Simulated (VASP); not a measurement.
# Al₂Cu seen along its three axes

Khatyrkite (Al₂Cu), tetragonal, space group I4/mcm (No. 140), a = 5.913 Å and c = 4.821 Å. Cell and atoms were relaxed with LDA in VASP.

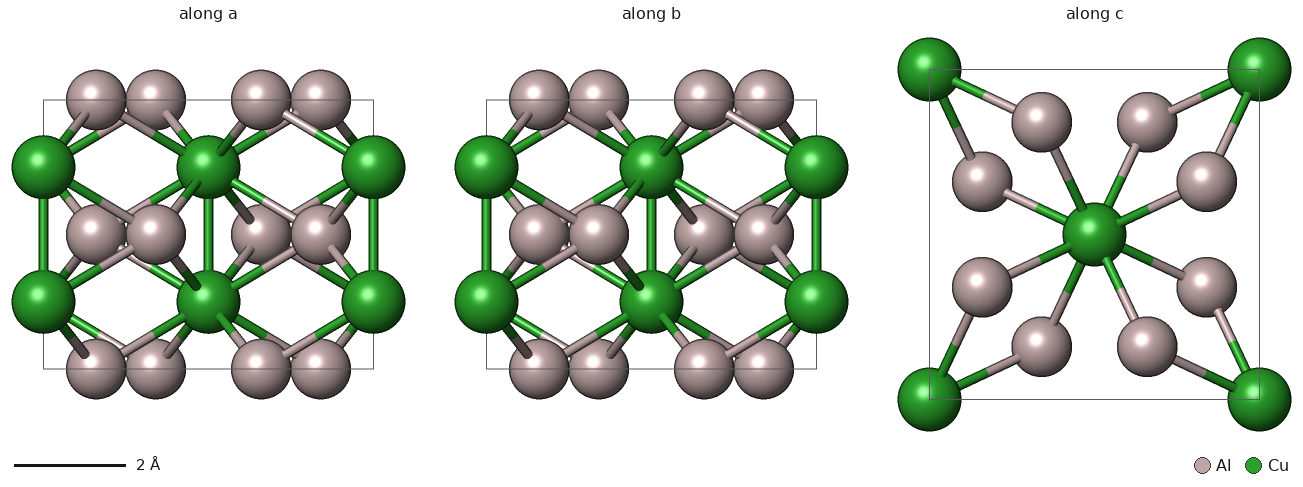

Down c the outline of the cell is a square, 5.91 Å on a side. The other two views show the cell's height c = 4.82 Å.

Atoms that lie behind one another merge in such a view: the 22 balls drawn show at 18 places down a, 18 places down b and 13 places down c.

The relaxed cell's volume is 6.1 % smaller than the measured one.

The run (VASP, cell relaxation, LDA, Al2Cu, 6 atoms, k-mesh 6×6×6, cutoff 400 eV) took 59 s on 4 MPI ranks of Intel Xeon Platinum 8259CL at 2.50GHz (Skylake/Cascade Lake), shared host.
